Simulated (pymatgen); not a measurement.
# Neutron powder lines of Mo₃Te₄

Mo₃Te₄, trigonal, space group R3̄ (No. 148), a = 10.179 Å and c = 11.674 Å. The neutron powder pattern was calculated from the crystal structure from 1° to 30° for neutrons of 1.1545 Å (kinematic theory, the nuclei alone scatter, a B factor of 0.3 Å²). Lines under 1 % of the strongest are left out.

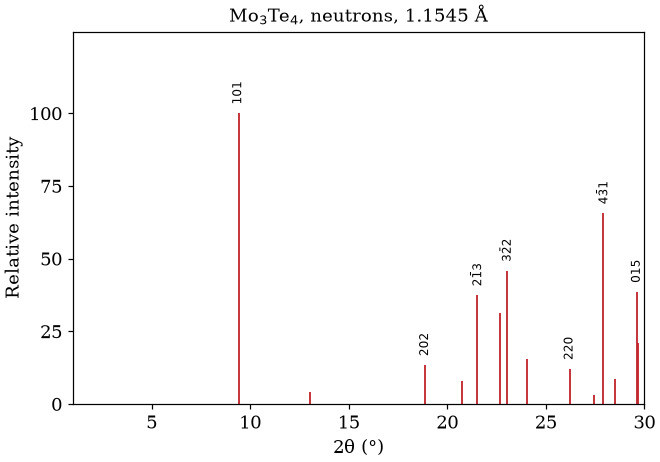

The highest line, (101), stands at 2θ = 9.41° (d = 7.035 Å). The next strongest, (43̄1) at 27.92°, reaches 66 % of it.

Cost of the run (pymatgen, neutron powder pattern, Te4Mo3): 1.2 s of wall time on 1 thread of Arm Neoverse V2, shared host.
